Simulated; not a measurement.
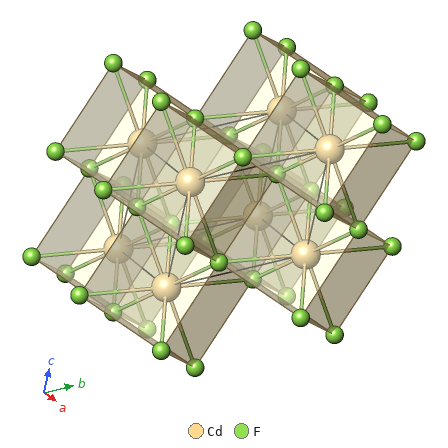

System: CdF₂, space group Fm-3m (No. 225). The picture shows the cell.

Input of the run:
```
crystal:
  lattice:
    - [0.0, 2.694, 2.694]
    - [2.694, 0.0, 2.694]
    - [2.694, 2.694, 0.0]
  atoms:
    - { symbol: Cd, position: [0.0, 0.0, 0.0] }
    - { symbol: F, position: [0.75, 0.75, 0.75] }
    - { symbol: F, position: [0.25, 0.25, 0.25] }
hamiltonian:
  xc: pbe
  pseudopotentials: { kind: paw }
kpoints:
  mp_grid: { grid: [9, 9, 9] }
scf:
  occupations: { method: fixed }
output:
  eigenvalues: true
dielectric:
  method: response
```

Run as:
```bash
dft run input.yaml --threads 2 --pin off --max-ram 5632MiB --backend cpu --events-out ev --progress --plain --runs-dir out
```

Calculation: Born effective charges by linear response at the zone centre, in units of the proton charge, Cartesian axes of the given cell; plane-wave DFT, no spin polarisation. Level: PBE.

```
         setting                                         value
          k mesh                                         9×9×9
     occupations                                         fixed
      potentials                                    built-in PAW
     wave cutoff                                        420 eV
  density cutoff                                       1680 eV
program settings  xc grid level 2, xc grid task field_response
```

Describe the result: the mean Born effective charge of each atom. The cases: Cd; F 1; F 2.

The largest in size is that of Cd, 2.47 e, and the charges add up to 0.00 e. The charges are isotropic.

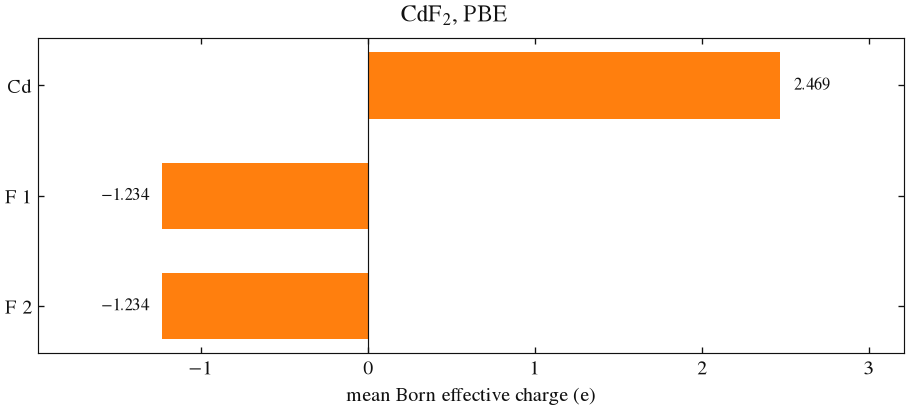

Time and hardware: the run behind this (3 atoms in its input) took 14 s of wall time on 2 threads of Intel Xeon Platinum 8259CL (Skylake/Cascade Lake), with a peak memory of 0.51 GiB. The host was shared with other jobs. The program was a development build.
